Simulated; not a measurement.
# CH7Si2 radical: a spread of methods and bases, part 2 of 2

Gaussian basis; the settings change from run to run. The steps go on from the part before.

## (9) r2SCAN/pcseg-2

Options: atoms shaken by 0.03 Å, rVV10 dispersion.

File in.yaml:

```yaml
crystal:
  periodic: [false, false, false]
  atoms:
    - {symbol: C, position_ang: [-1.008654, 0.742069, -0.915316]}
    - {symbol: Si, position_ang: [-0.248769, -0.709317, -0.029679]}
    - {symbol: Si, position_ang: [1.357406, 0.066329, 1.483931]}
    - {symbol: H, position_ang: [-1.765874, 0.424023, -1.653757]}
    - {symbol: H, position_ang: [-0.266904, 1.296845, -1.498145]}
    - {symbol: H, position_ang: [-1.491601, 1.379658, -0.244865]}
    - {symbol: H, position_ang: [0.325866, -1.619709, -1.011730]}
    - {symbol: H, position_ang: [-1.258373, -1.482983, 0.705077]}
    - {symbol: H, position_ang: [1.894906, -1.029210, 2.335054]}
    - {symbol: H, position_ang: [2.423656, 0.904983, 0.876232]}
basis:
  gaussian: {orbitals: pcseg-2}
magnetization: {spin_polarized: true, initial_magnetization: 1}
hamiltonian: {xc: {name: r2SCAN}, dispersion: rvv10}
output: {forces: true}
```

Command:

```console
$ dft run in.yaml --threads 4 --pin off --events-out ev --progress --plain --max-ram 10444MiB
```

The program printed (excerpt; [...] marks lines left out):

```text
Functional definition: r2SCAN+rVV10
  name "r2SCAN+rVV10"
  cite "Furness, Kaplan, Ning, Perdew & Sun, J. Phys. Chem. Lett. 11, 8208 (2020) doi:10.1021/acs.jpclett.0c02405"
  cite "Furness, Kaplan, Ning, Perdew & Sun, J. Phys. Chem. Lett. 11, 9248 (2020) doi:10.1021/acs.jpclett.0c03077"
  cite "Vydrov & Van Voorhis, J. Chem. Phys. 133, 244103 (2010) doi:10.1063/1.3521275"
  cite "Sabatini, Gorni & de Gironcoli, Phys. Rev. B 87, 041108(R) (2013) doi:10.1103/PhysRevB.87.041108"
  cite "Ning et al., Phys. Rev. B 106, 075422 (2022) doi:10.1103/PhysRevB.106.075422"
  parent "r2scan"
[...]
1040 factors; their error is unknown
[...]
mean field -16902.38072792 eV, -621.1510349060 hartree, gradient 5.4e-5 eV, S^2 0.756473; 0 other end points of the search recorded, 0 dependent functions left out
[...]
Atom 0 at    -1.008654     0.742069    -0.915316 Å, force     0.255305    -0.977699    -1.717216 eV/Å
Atom 1 at    -0.248769    -0.709317    -0.029679 Å, force     0.143429     0.476710     0.226023 eV/Å
Atom 2 at     1.357406     0.066329     1.483931 Å, force    -0.258892    -0.228511    -0.102502 eV/Å
Atom 3 at    -1.765874     0.424023    -1.653757 Å, force     0.219618    -0.070679     0.299575 eV/Å
Atom 4 at    -0.266904     1.296845    -1.498145 Å, force     0.032213     0.028417     0.244711 eV/Å
Atom 5 at    -1.491601     1.379658    -0.244865 Å, force    -0.695480     1.213293     1.122433 eV/Å
Atom 6 at     0.325866    -1.619709    -1.011730 Å, force     0.329500    -0.393458    -0.388039 eV/Å
Atom 7 at    -1.258373    -1.482983     0.705077 Å, force    -0.254220    -0.120431     0.229462 eV/Å
Atom 8 at     1.894906    -1.029210     2.335054 Å, force     0.149421     0.106913     0.034008 eV/Å
Atom 9 at     2.423656     0.904983     0.876232 Å, force     0.079107    -0.034555     0.051546 eV/Å
Dipole moment:    -0.109110     0.117978    -0.102138 e Å
```

It took 6 s on 4 threads of Arm Neoverse V1, shared host; peak memory 0.32 GiB.

Largest force 1.992 eV/Å, dipole 0.91 D, ⟨S²⟩ 0.756.

## (10) SVWN5/def2-mTZVP

Options: charge +1, multiplicity 1, unrestricted orbitals, a point charge of 0.50 e beside it.

File in.yaml:

```yaml
crystal:
  periodic: [false, false, false]
  atoms:
    - {symbol: C, position_ang: [-1.005754, 0.751027, -0.947945]}
    - {symbol: Si, position_ang: [-0.240657, -0.705881, -0.049442]}
    - {symbol: Si, position_ang: [1.346392, 0.024774, 1.489637]}
    - {symbol: H, position_ang: [-1.751541, 0.407055, -1.668130]}
    - {symbol: H, position_ang: [-0.243548, 1.314562, -1.490405]}
    - {symbol: H, position_ang: [-1.493996, 1.428178, -0.244299]}
    - {symbol: H, position_ang: [0.372101, -1.644544, -1.035132]}
    - {symbol: H, position_ang: [-1.279071, -1.465856, 0.700898]}
    - {symbol: H, position_ang: [1.955937, -1.040339, 2.333131]}
    - {symbol: H, position_ang: [2.423236, 0.879825, 0.914586]}
basis:
  gaussian: {orbitals: def2-mTZVP, point_charges: [{charge: 0.50, position_ang: [5.293, 0.334, 0.747]}]}
total_charge: 1
magnetization: {spin_polarized: true, initial_magnetization: 0}
hamiltonian: {xc: {name: SVWN5}}
output: {forces: true}
```

Launched as before.

The program printed (excerpt; [...] marks lines left out):

```text
Functional definition: SVWN5
  name "SVWN5"
  cite "Dirac, Proc. Camb. Phil. Soc. 26, 376 (1930) doi:10.1017/S0305004100016108"
  cite "Slater, Phys. Rev. 81, 385 (1951) doi:10.1103/PhysRev.81.385"
  cite "Vosko, Wilk & Nusair, Can. J. Phys. 58, 1200 (1980) doi:10.1139/p80-159"
[...]
920 factors; their error is unknown
[...]
mean field -16821.28296385 eV, -618.1707470462 hartree, gradient 5.0e-5 eV, S^2 0.000000; 3 other end points of the search recorded, 0 dependent functions left out
[...]
reference -16821.28300905 eV, -618.1707487074 hartree; 20, 20 occupied and 64, 64 virtual orbitals, 920 factors
Total energy: -16821.28300905 eV, -618.1707487074 hartree
Atom 0 at    -1.005754     0.751027    -0.947945 Å, force     0.698517    -0.348915     0.507153 eV/Å
Atom 1 at    -0.240657    -0.705881    -0.049442 Å, force    -2.187840     0.949987    -0.289129 eV/Å
Atom 2 at     1.346392     0.024774     1.489637 Å, force     0.483872    -1.396126    -1.357271 eV/Å
Atom 3 at    -1.751541     0.407055    -1.668130 Å, force    -0.199458    -0.160879    -0.167428 eV/Å
Atom 4 at    -0.243548     1.314562    -1.490405 Å, force     0.110917     0.204349    -0.248725 eV/Å
Atom 5 at    -1.493996     1.428178    -0.244299 Å, force    -0.235103     0.176018     0.116767 eV/Å
Atom 6 at     0.372101    -1.644544    -1.035132 Å, force     0.880508    -0.176150     0.142908 eV/Å
Atom 7 at    -1.279071    -1.465856     0.700898 Å, force     0.141960    -0.094409     0.245927 eV/Å
Atom 8 at     1.955937    -1.040339     2.333131 Å, force    -0.013252     0.263072     0.669474 eV/Å
Atom 9 at     2.423236     0.879825     0.914586 Å, force     0.015347     0.552245     0.411977 eV/Å
Dipole moment:     0.287133     0.074336     0.479267 e Å
```

Run time: 0.95 s. Hardware: 4 threads of Arm Neoverse V1, shared host.

Largest force 2.403 eV/Å, ⟨S²⟩ 0.000.

## (11) All runs side by side

```
           level  charge  multiplicity               geometry  functions  energy (eV)    time
   B97/6-31++G**       0             2                relaxed        107   -16902.051   2.5 s
 wB97/def2-mTZVP       0             2                 shaken         84   -16904.265   3.7 s
   B97/def2-TZVP       0             4                 shaken        147   -16897.367   4.3 s
 BHLYP/6-31++G**       0             4   shaken, point charge        107   -16892.440   5.5 s
r2SCANh/def2-SVP       0             2                relaxed         85   -16897.066     6 s
revPBE/6-31++G**      -1             1                 scaled        107   -16901.235   3.9 s
BLYP/aug-cc-pVDZ       0             2                 scaled        140   -16903.549     3 s
  r2SCAN/pcseg-2       0             2                 shaken        196   -16902.381     6 s
SVWN5/def2-mTZVP       1             1  relaxed, point charge         84   -16821.283  0.95 s
```

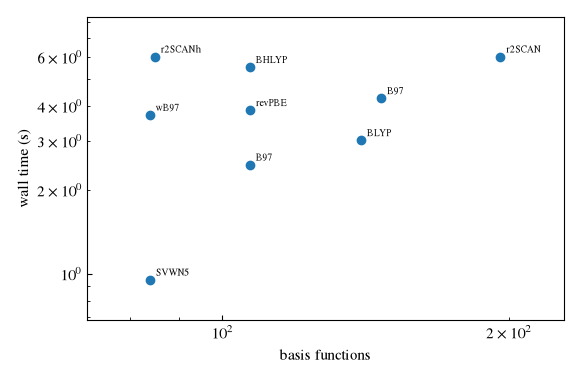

Wall time against the number of basis functions (shared host).

## (12) What came out

This closing draws on all 2 parts.

| quantity | value |
| --- | --- |
| runs | 9 |
| quickest | SVWN5/def2-mTZVP, 0.95 s |
| slowest | r2SCANh/def2-SVP, 6 s |
| spread of total energies, same state and geometry | 5.0 eV |

**Reading.** Run time spans a factor of 6, from SVWN5/def2-mTZVP to r2SCANh/def2-SVP. The jobs differ in tasks and options as well as level. The totals spread over 5 eV; they can't be compared across methods or bases. At the PBE0-D4/def2-TZVP geometry and in the same state, runs without warnings or point charges leave forces up to 0.24 eV/Å (r2SCANh/def2-SVP), against 5.4 eV/Å where the atoms were moved.
